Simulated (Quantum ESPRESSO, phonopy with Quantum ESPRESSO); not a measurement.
# Grüneisen parameters and expansion of AlAs (F-43m), part 6 of 8

Wanted: mode Grüneisen parameters of AlAs and a free-energy fit over volumes.

What experiment has found for this phase:
- heat capacity C_P per formula unit 45.8 J/mol/K and bulk modulus 77 GPa near room temperature (given in “High-Throughput Prediction of Finite-Temperature Properties using the Quasi-Harmonic Approximation”, 2016, arXiv:1603.06924)

Quantum ESPRESSO 7.5; DFT LDA, scalar-relativistic, plane waves, GBRV ultrasoft pseudopotentials.

So far. Step 5 (Born charges and dielectric tensor): The Born charges sum to zero within 0.083 e; the rest is removed before use. Acoustic frequencies in this log differ from zero by the error of the sum rule, which ph.x does not impose. Step 6 (Forces on a displaced cell): At this level the gap is 1.30 eV on the k-mesh of the self-consistent run, which can miss the band edges.

## Step 8: Phonons, V/V0 1

This step: DFT LDA, scalar-relativistic, plane waves, GBRV ultrasoft pseudopotentials (phonopy with Quantum ESPRESSO 4.10.0 / 7.5).

It took 16 min on 8 threads of Arm Neoverse V1, shared host.

This step gave:

| Property | Result |
| --- | --- |
| point group | -43m |
| highest frequency | 395.5 cm⁻¹ |
| Debye temperature from the second moment | 493 K |
| lowest frequency on the path | 0 cm⁻¹ |
| zero-point energy | 0.08815 eV/cell |
| Γ frequencies | 0, 0, 0, 360.2, 360.2, 360.2 cm⁻¹ (negative: imaginary) |

Phonopy, LO-TO term from ph.x's tensors. Phonon branches along the path, in cm⁻¹:

| point | branch 1 | branch 2 | branch 3 | branch 4 | branch 5 | branch 6 |
| --- | --- | --- | --- | --- | --- | --- |
| Γ | 0 | 0 | 0 | 360 | 360 | 394 |
| X | 94 | 94 | 217 | 323 | 323 | 384 |
| U | 95 | 130 | 201 | 327 | 331 | 366 |
| jump to K | 95 | 130 | 201 | 327 | 331 | 366 |
| Γ | 0 | 0 | 0 | 360 | 360 | 394 |
| L | 73 | 73 | 211 | 345 | 345 | 364 |
| W | 116 | 122 | 197 | 325 | 346 | 350 |
| X | 94 | 94 | 217 | 323 | 323 | 384 |

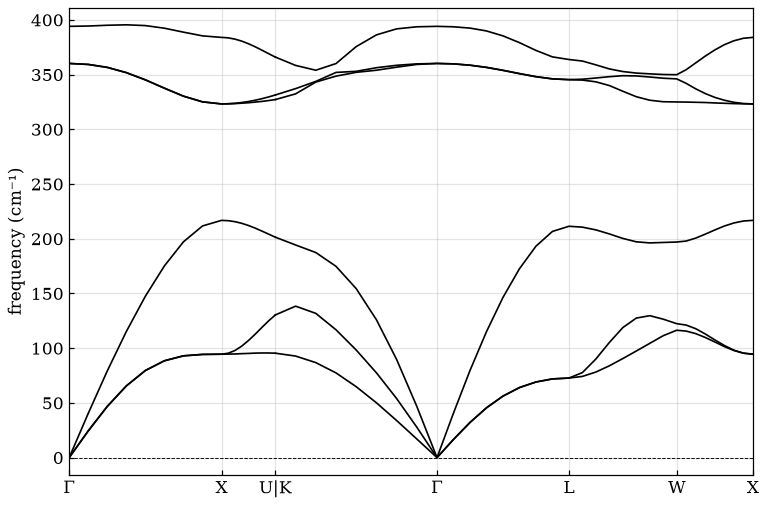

Phonon branches along the path.

Harmonic. Thermo, by row:

| T (K) | F_vib (meV/atom) | S (J/mol-atom/K) | C_V (J/mol-atom/K) |
| --- | --- | --- | --- |
| 0 | 44.07 | 0 | 0 |
| 50 | 43.66 | 2.737 | 5.472 |
| 100 | 40.76 | 8.502 | 11.63 |
| 150 | 34.87 | 14.15 | 16.23 |
| 200 | 26.19 | 19.25 | 19.11 |
| 250 | 15.03 | 23.71 | 20.86 |
| 300 | 1.71 | 27.62 | 21.96 |
| 350 | -13.52 | 31.07 | 22.68 |
| 400 | -30.42 | 34.13 | 23.17 |
| 450 | -48.83 | 36.88 | 23.52 |
| 500 | -68.6 | 39.37 | 23.78 |
| 550 | -89.6 | 41.65 | 23.97 |
| 600 | -111.7 | 43.74 | 24.12 |
| 650 | -134.9 | 45.68 | 24.24 |
| 700 | -159.1 | 47.48 | 24.34 |
| 750 | -184.1 | 49.16 | 24.41 |
| 800 | -210 | 50.74 | 24.47 |
| 850 | -236.7 | 52.22 | 24.53 |
| 900 | -264.1 | 53.62 | 24.57 |
| 950 | -292.2 | 54.95 | 24.61 |
| 1000 | -321 | 56.22 | 24.64 |

The modes has structure finer than the step of the table below, so its rows give means over 25 cm⁻¹, whole bins alone (the curve runs from -10 to 417 cm⁻¹). Peaks (cm⁻¹: height): Al 94.8: 0.0122, 347.5: 0.0682; As 94.8: 0.0343, 197.0: 0.0396, 347.5: 0.0202.

Phonopy on the run's constants, 17x17x17 mesh, Gaussian sigma 3.1 cm⁻¹. The modes by wavenumber; means over each step; values in 1/cm⁻¹/cell:

| wavenumber (cm⁻¹) | Al | As |
| --- | --- | --- |
| 25 | 3.0e-4 | 8.4e-4 |
| 50 | 0.00135 | 0.00394 |
| 75 | 0.00614 | 0.0181 |
| 100 | 0.00899 | 0.0257 |
| 125 | 0.00451 | 0.0132 |
| 150 | 6.7e-4 | 0.00325 |
| 175 | 9.0e-4 | 0.00749 |
| 200 | 8.9e-4 | 0.0230 |
| 225 | 8.7e-6 | 7.0e-4 |
| 250 | 0 | 0 |
| 275 | 0 | 0 |
| 300 | 0 | 0 |
| 325 | 0.0205 | 0.00687 |
| 350 | 0.0520 | 0.0140 |
| 375 | 0.0198 | 0.00212 |
| 400 | 0.00399 | 8.6e-4 |

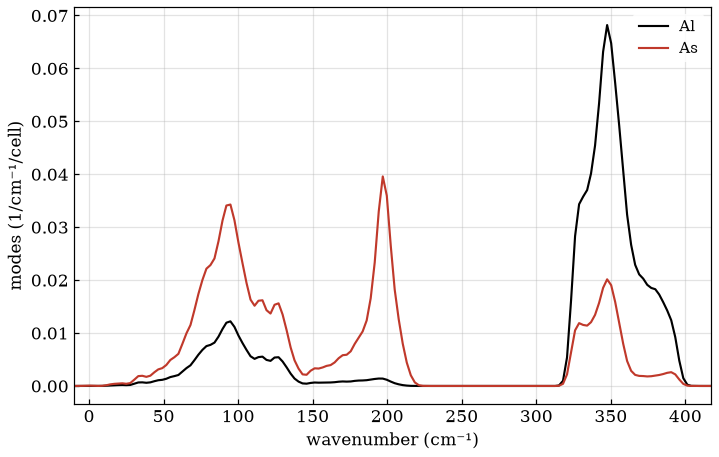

Modes against wavenumber.

No LO-TO term. Modes at Γ, with each element's share of the kinetic energy:

| mode | frequency (cm⁻¹) | symmetry | Al % | As % |
| --- | --- | --- | --- | --- |
| 1 | 0.0 | T2 | 26 | 74 |
| 2 | 0.0 | T2 | 26 | 74 |
| 3 | 0.0 | T2 | 26 | 74 |
| 4 | 360.2 | T2 | 74 | 26 |
| 5 | 360.2 | T2 | 74 | 26 |
| 6 | 360.2 | T2 | 74 | 26 |

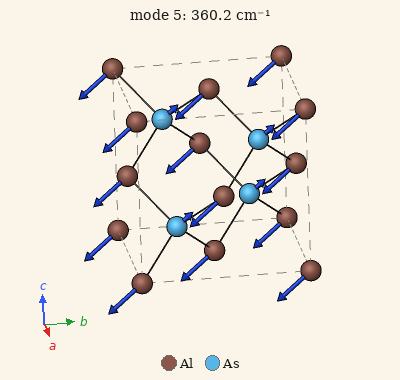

Displacement patterns of mode 5 at Γ; arrows are exaggerated. Bonds to atoms that aren't drawn are left out. Some periodic images of atoms are drawn too.

No mode is imaginary beyond numerical noise along the path.

The time given is that of the 2 pw.x runs on displaced cells behind this step.

The supercell is 9.8 Å across at its narrowest and was not tested against a larger one: only its own wavevectors are exact, and acoustic branches between them, with the entropy at low temperature, can be off.

## Step 9: Self-consistent run, V/V0 1.015

A tight ground state at this cell gives the energy of this member; its pressure is the stress at this cutoff, which can carry an offset from the finite basis.

This step: DFT LDA, scalar-relativistic, plane waves, GBRV ultrasoft pseudopotentials (Quantum ESPRESSO 7.5).

System of this step: AlAs. Symmetry: F-43m, No. 216, cubic system. Conventional cell: a = 5.664 Å, b = 5.664 Å, c = 5.664 Å, α = 90.00°, β = 90.00°, γ = 90.00°. Nearest to Al lie 4 As at 2.45 Å. Nearest to As lie 4 Al at 2.45 Å. Farther neighbours are not listed.

File scf.in:

```
&control
   calculation = 'scf'
   prefix = 'x'
   outdir = './tmp'
   pseudo_dir = './pseudo'
   tprnfor = .true.
   tstress = .true.
/
&system
   ibrav = 0
   nat = 2
   ntyp = 2
   ecutwfc = 40.0
   ecutrho = 240.0
   occupations = 'fixed'
   nbnd = 6
/
&electrons
   conv_thr = 1.0d-12
   mixing_beta = 0.7
   electron_maxstep = 100
/
ATOMIC_SPECIES
 Al     26.9815  Al.upf
 As     74.9216  As.upf
CELL_PARAMETERS angstrom
     0.000000000    2.832211224    2.832211224
     2.832211224    0.000000000    2.832211224
     2.832211224    2.832211224    0.000000000
ATOMIC_POSITIONS crystal
 Al     0.000000000   0.000000000   0.000000000
 As     0.250000000   0.250000000   0.250000000
K_POINTS automatic
 8 8 8 0 0 0
```

Command:

```bash
$ OMP_NUM_THREADS=1 mpirun -n 8 pw.x -nk 8 -in scf.in > scf.out
```

The program printed:

```text
[banner, memory and clock lines left out]
Program PWSCF v.7.5

     Message from routine setup:
     using ibrav=0 with symmetry is DISCOURAGED, use correct ibrav instead

     G-vector sticks info

     bravais-lattice index     =            0
     lattice parameter (alat)  =       7.5690  a.u.
     unit-cell volume          =     306.6221 (a.u.)^3
     number of atoms/cell      =            2
     number of atomic types    =            2
     number of electrons       =         8.00
[...]
atom    2 type  2   force =     0.00000000    0.00000000    0.00000000

     Total force =     0.000000     Total SCF correction =     0.000000

     Computing stress (Cartesian axis) and pressure

          total   stress  (Ry/bohr**3)                   (kbar)     P=      -11.09
[...]
-0.00000000  -0.00007539  -0.00000000           -0.00      -11.09       -0.00
  -0.00000000  -0.00000000  -0.00007539           -0.00       -0.00      -11.09

     XML data file, charge density, pseudopotentials, collected wavefunctions
[key lines of the parts left out:]
!    total energy              =     -46.51812636 Ry
convergence has been achieved in  12 iterations
```

The job ended after 2.1 s (8 MPI ranks; 16 s of CPU time).

At this level the gap is 1.34 eV on the k-mesh of the self-consistent run, which can miss the band edges.

## Step 10: Born charges and dielectric tensor

In a polar crystal the Born charges and ε∞ give the long-range dipole term that a finite supercell misses. They are those of this k-mesh and were not tested on a denser one; where the gap is small they converge slowly, and the LO modes with them.

File ph.in:

```
phonons
&inputph
   prefix = 'x'
   outdir = './tmp'
   fildyn = 'x.dyn'
   tr2_ph = 1.0d-18
   epsil = .true.
/
0.000000000 0.000000000 0.000000000
```

scf.in is that of step 9.

Command:

```bash
$ OMP_NUM_THREADS=1 mpirun -n 8 ph.x -nk 8 -in ph.in > ph.out
```

The program printed:

```text
[banner, memory and clock lines left out]
Program PHONON v.7.5

     ./tmp/x.save/

     IMPORTANT: XC functional enforced from input :
     Exchange-correlation= PZ
                           (   1   1   0   0   0   0   0)
     Any further DFT definition will be discarded
     Please, verify this is what you really want

     G-vector sticks info

     Reading collected, re-writing distributed wavefunctions in ./tmp/

     Number and degeneracy of irreps per q-point
       N         xq(1)         xq(2)         xq(3)   N irreps
[...]
freq (    1) =      -0.203449 [THz] =      -6.786338 [cm-1]
     freq (    2) =      -0.203449 [THz] =      -6.786338 [cm-1]
     freq (    3) =      -0.203449 [THz] =      -6.786338 [cm-1]
     freq (    4) =      10.603699 [THz] =     353.701326 [cm-1]
     freq (    5) =      10.603699 [THz] =     353.701326 [cm-1]
     freq (    6) =      10.603699 [THz] =     353.701326 [cm-1]
 **************************************************************************

     Mode symmetry, T_d (-43m)  point group:

     freq (   1-   3) =         -6.8  [cm-1]   --> T_2  G_15 P_4   I+R
     freq (   4-   6) =        353.7  [cm-1]   --> T_2  G_15 P_4   I+R
```

Wall time 19 s (8 MPI ranks); 2.4 min of CPU time.

The Born charges sum to zero within 0.085 e; the rest is removed before use. Acoustic frequencies in this log differ from zero by the error of the sum rule, which ph.x does not impose.

## Step 11: A displaced supercell

One atom (for the harmonic constants) or a pair of atoms (for the cubic ones) is moved by a few hundredths of an ångström; the forces on all atoms give a column of force constants. The threshold is tight because the forces are small.

System of this step: AlAs. The cell holds 54 atoms: 27 Al and 27 As. Cell: a = 12.016 Å, b = 12.016 Å, c = 12.016 Å, α = 60.0°, β = 60.0°, γ = 60.0°. It derives from AlAs, repeated 3×3×3.

File disp-00001.in:

```
&control
   calculation = 'scf'
   prefix = 'x'
   outdir = './tmp'
   pseudo_dir = './pseudo'
   tprnfor = .true.
   disk_io = 'none'
/
&system
   ibrav = 0
   nat = 54
   ntyp = 2
   ecutwfc = 40.0
   ecutrho = 240.0
   occupations = 'fixed'
   nbnd = 110
/
&electrons
   conv_thr = 1.0d-11
   mixing_beta = 0.7
   electron_maxstep = 100
/
ATOMIC_SPECIES
 Al     26.9815  Al.upf
 As     74.9216  As.upf
CELL_PARAMETERS angstrom
     0.000000000    8.496633673    8.496633673
     8.496633673    0.000000000    8.496633673
     8.496633673    8.496633673    0.000000000
ATOMIC_POSITIONS crystal
 Al     0.001664440   0.000000000   0.000000000
 Al     0.333333333   0.000000000   0.000000000
 Al     0.666666667   0.000000000   0.000000000
 Al     0.000000000   0.333333333   0.000000000
 Al     0.333333333   0.333333333   0.000000000
 Al     0.666666667   0.333333333   0.000000000
 Al     0.000000000   0.666666667   0.000000000
 Al     0.333333333   0.666666667   0.000000000
 Al     0.666666667   0.666666667   0.000000000
 Al     0.000000000   0.000000000   0.333333333
 Al     0.333333333   0.000000000   0.333333333
 Al     0.666666667   0.000000000   0.333333333
 Al     0.000000000   0.333333333   0.333333333
 Al     0.333333333   0.333333333   0.333333333
 Al     0.666666667   0.333333333   0.333333333
 Al     0.000000000   0.666666667   0.333333333
 Al     0.333333333   0.666666667   0.333333333
 Al     0.666666667   0.666666667   0.333333333
 Al     0.000000000   0.000000000   0.666666667
 Al     0.333333333   0.000000000   0.666666667
 Al     0.666666667   0.000000000   0.666666667
 Al     0.000000000   0.333333333   0.666666667
 Al     0.333333333   0.333333333   0.666666667
 Al     0.666666667   0.333333333   0.666666667
 Al     0.000000000   0.666666667   0.666666667
 Al     0.333333333   0.666666667   0.666666667
 Al     0.666666667   0.666666667   0.666666667
 As     0.083333333   0.083333333   0.083333333
 As     0.416666667   0.083333333   0.083333333
 As     0.750000000   0.083333333   0.083333333
 As     0.083333333   0.416666667   0.083333333
 As     0.416666667   0.416666667   0.083333333
 As     0.750000000   0.416666667   0.083333333
 As     0.083333333   0.750000000   0.083333333
 As     0.416666667   0.750000000   0.083333333
 As     0.750000000   0.750000000   0.083333333
 As     0.083333333   0.083333333   0.416666667
 As     0.416666667   0.083333333   0.416666667
 As     0.750000000   0.083333333   0.416666667
 As     0.083333333   0.416666667   0.416666667
 As     0.416666667   0.416666667   0.416666667
 As     0.750000000   0.416666667   0.416666667
 As     0.083333333   0.750000000   0.416666667
 As     0.416666667   0.750000000   0.416666667
 As     0.750000000   0.750000000   0.416666667
 As     0.083333333   0.083333333   0.750000000
 As     0.416666667   0.083333333   0.750000000
 As     0.750000000   0.083333333   0.750000000
 As     0.083333333   0.416666667   0.750000000
 As     0.416666667   0.416666667   0.750000000
 As     0.750000000   0.416666667   0.750000000
 As     0.083333333   0.750000000   0.750000000
 As     0.416666667   0.750000000   0.750000000
 As     0.750000000   0.750000000   0.750000000
K_POINTS automatic
 2 2 2 0 0 0
```

Command:

```bash
$ OMP_NUM_THREADS=1 mpirun -n 4 pw.x -nk 4 -in disp-00001.in > disp-00001.out
```

The program printed:

```text
[banner, memory and clock lines left out]
Program PWSCF v.7.5

     Message from routine setup:
     using ibrav=0 with symmetry is DISCOURAGED, use correct ibrav instead

     G-vector sticks info

     bravais-lattice index     =            0
     lattice parameter (alat)  =      22.7071  a.u.
     unit-cell volume          =    8278.7979 (a.u.)^3
     number of atoms/cell      =           54
     number of atomic types    =            2
     number of electrons       =       216.00
[...]
atom    1 type  1   force =    -0.00019615   -0.00534669   -0.00534669
     atom    2 type  1   force =    -0.00013902    0.00032851    0.00032851
     atom    3 type  1   force =     0.00014332    0.00032344    0.00032344
[...]
atom   53 type  2   force =     0.00002606    0.00001108    0.00001108
     atom   54 type  2   force =     0.00000001   -0.00001180   -0.00001180

     Total force =     0.009282     Total SCF correction =     0.000004
     Message from routine punch:
     Nothing written, as per user request (disk_io='none')
[key lines of the parts left out:]
!    total energy              =   -1255.96618881 Ry
convergence has been achieved in  17 iterations
```

Run time: 16 min. Hardware: 4 MPI ranks.

## Step 12: Phonons, V/V0 1.015

This step: DFT LDA, scalar-relativistic, plane waves, GBRV ultrasoft pseudopotentials (phonopy with Quantum ESPRESSO 4.10.0 / 7.5).

Run time: 18 min. Hardware: 8 threads; 2.3 h of CPU time.

No mode is imaginary beyond numerical noise along the path. The highest zone-centre mode (no LO–TO term) moved by -1.7 % for a volume change of +1.5 %.

The time given is that of the 2 pw.x runs on displaced cells behind this step.

## Step 13: Ground state at this cell, V/V0 0.985

A tight ground state at this cell gives the energy of this member; its pressure is the stress at this cutoff, which can carry an offset from the finite basis.

This step: DFT LDA, scalar-relativistic, plane waves, GBRV ultrasoft pseudopotentials (Quantum ESPRESSO 7.5).

System of this step: AlAs. Symmetry: F-43m, No. 216, cubic system. Conventional cell: a = 5.608 Å, b = 5.608 Å, c = 5.608 Å, α = 90.00°, β = 90.00°, γ = 90.00°. Nearest to Al lie 4 As at 2.43 Å. Nearest to As lie 4 Al at 2.43 Å. Farther neighbours are not listed.

scf.in, as its differences from that of step 10:

```diff
@@ -26,5 +26,5 @@
 CELL_PARAMETERS angstrom
-     0.000000000    2.832211224    2.832211224
-     2.832211224    0.000000000    2.832211224
-     2.832211224    2.832211224    0.000000000
+     0.000000000    2.804028148    2.804028148
+     2.804028148    0.000000000    2.804028148
+     2.804028148    2.804028148    0.000000000
 ATOMIC_POSITIONS crystal
```

Command:

```bash
$ OMP_NUM_THREADS=1 mpirun -n 8 pw.x -nk 8 -in scf.in > scf.out
```

The program printed:

```text
[banner, memory and clock lines left out]
Program PWSCF v.7.5

     Message from routine setup:
     using ibrav=0 with symmetry is DISCOURAGED, use correct ibrav instead

     G-vector sticks info

     bravais-lattice index     =            0
     lattice parameter (alat)  =       7.4937  a.u.
     unit-cell volume          =     297.5594 (a.u.)^3
     number of atoms/cell      =            2
     number of atomic types    =            2
     number of electrons       =         8.00
[...]
atom    2 type  2   force =     0.00000000    0.00000000    0.00000000

     Total force =     0.000000     Total SCF correction =     0.000000

     Computing stress (Cartesian axis) and pressure

          total   stress  (Ry/bohr**3)                   (kbar)     P=       11.62
[...]
-0.00000000   0.00007902  -0.00000000           -0.00       11.62       -0.00
  -0.00000000  -0.00000000   0.00007902           -0.00       -0.00       11.62

     XML data file, charge density, pseudopotentials, collected wavefunctions
[key lines of the parts left out:]
!    total energy              =     -46.51810727 Ry
convergence has been achieved in  11 iterations
```

It took 1.9 s on 8 MPI ranks; 15 s of CPU time.

The run ends at a pressure of 1.16 GPa.

## Step 14: Zone-centre response

In a polar crystal the Born charges and ε∞ give the long-range dipole term that a finite supercell misses. They are those of this k-mesh and were not tested on a denser one; where the gap is small they converge slowly, and the LO modes with them.

ph.in is that of step 10.

scf.in is that of step 13.

Command:

```bash
$ OMP_NUM_THREADS=1 mpirun -n 8 ph.x -nk 8 -in ph.in > ph.out
```

The program printed:

```text
[banner, memory and clock lines left out]
Program PHONON v.7.5

     ./tmp/x.save/

     IMPORTANT: XC functional enforced from input :
     Exchange-correlation= PZ
                           (   1   1   0   0   0   0   0)
     Any further DFT definition will be discarded
     Please, verify this is what you really want

     G-vector sticks info

     Reading collected, re-writing distributed wavefunctions in ./tmp/

     Number and degeneracy of irreps per q-point
       N         xq(1)         xq(2)         xq(3)   N irreps
[...]
freq (    1) =      -0.218562 [THz] =      -7.290443 [cm-1]
     freq (    2) =      -0.218562 [THz] =      -7.290443 [cm-1]
     freq (    3) =      -0.218562 [THz] =      -7.290443 [cm-1]
     freq (    4) =      10.983257 [THz] =     366.362022 [cm-1]
     freq (    5) =      10.983257 [THz] =     366.362022 [cm-1]
     freq (    6) =      10.983257 [THz] =     366.362022 [cm-1]
 **************************************************************************

     Mode symmetry, T_d (-43m)  point group:

     freq (   1-   3) =         -7.3  [cm-1]   --> T_2  G_15 P_4   I+R
     freq (   4-   6) =        366.4  [cm-1]   --> T_2  G_15 P_4   I+R
```

It took 17 s on 8 MPI ranks; 2.2 min of CPU time.

The Born charges sum to zero within 0.082 e; the rest is removed before use. Acoustic frequencies in this log differ from zero by the error of the sum rule, which ph.x does not impose.

## Step 15: A displaced supercell

One atom (for the harmonic constants) or a pair of atoms (for the cubic ones) is moved by a few hundredths of an ångström; the forces on all atoms give a column of force constants. The threshold is tight because the forces are small.

System of this step: AlAs. The cell holds 54 atoms: 27 Al and 27 As. Its edges and angles: a = 11.896 Å, b = 11.896 Å, c = 11.896 Å, α = 60.0°, β = 60.0°, γ = 60.0°. It derives from AlAs, repeated 3×3×3.

disp-00001.in, as its differences from that of step 11:

```diff
@@ -26,7 +26,7 @@
 CELL_PARAMETERS angstrom
-     0.000000000    8.496633673    8.496633673
-     8.496633673    0.000000000    8.496633673
-     8.496633673    8.496633673    0.000000000
+     0.000000000    8.412084445    8.412084445
+     8.412084445    0.000000000    8.412084445
+     8.412084445    8.412084445    0.000000000
 ATOMIC_POSITIONS crystal
- Al     0.001664440   0.000000000   0.000000000
+ Al     0.001681169   0.000000000   0.000000000
  Al     0.333333333   0.000000000   0.000000000
```

Command:

```bash
$ OMP_NUM_THREADS=1 mpirun -n 4 pw.x -nk 4 -in disp-00001.in > disp-00001.out
```

The program printed:

```text
[banner, memory and clock lines left out]
Program PWSCF v.7.5

     Message from routine setup:
     using ibrav=0 with symmetry is DISCOURAGED, use correct ibrav instead

     G-vector sticks info

     bravais-lattice index     =            0
     lattice parameter (alat)  =      22.4811  a.u.
     unit-cell volume          =    8034.1043 (a.u.)^3
     number of atoms/cell      =           54
     number of atomic types    =            2
     number of electrons       =       216.00
[...]
atom    1 type  1   force =    -0.00021460   -0.00576261   -0.00576261
     atom    2 type  1   force =    -0.00013813    0.00034067    0.00034067
     atom    3 type  1   force =     0.00014237    0.00033538    0.00033538
[...]
atom   53 type  2   force =     0.00002644    0.00001067    0.00001067
     atom   54 type  2   force =     0.00000001   -0.00001221   -0.00001221

     Total force =     0.010065     Total SCF correction =     0.000005
     Message from routine punch:
     Nothing written, as per user request (disk_io='none')
[key lines of the parts left out:]
!    total energy              =   -1255.96537223 Ry
convergence has been achieved in  18 iterations
```

The job ended after 16 min (4 MPI ranks; 64 min of CPU time).

## Step 16: Lattice dynamics at this volume, V/V0 0.985

This step: DFT LDA, scalar-relativistic, plane waves, GBRV ultrasoft pseudopotentials (phonopy with Quantum ESPRESSO 4.10.0 / 7.5).

The job ended after 16 min (8 threads; 2.1 h of CPU time).

No mode is imaginary beyond numerical noise along the path. The highest zone-centre mode (no LO–TO term) moved by +1.8 % for a volume change of -1.5 %.

The time given is that of the 2 pw.x runs on displaced cells behind this step.

(Part 6 of 8 ends here.)

[Logs are printed without paths, hosts, clocks, repeated set-up lines and the standing remarks that a program may print on its own settings, such as how far it seeks lower states.]

[Hosts, paths, dates, database ids (printed as entryN), source tags and the programs' standing remarks are cut or masked in the printed files.]

[A step with changed settings may run another functional than the one named; its input shows which.]

[Of the runs on displaced cells, only some may be shown.]
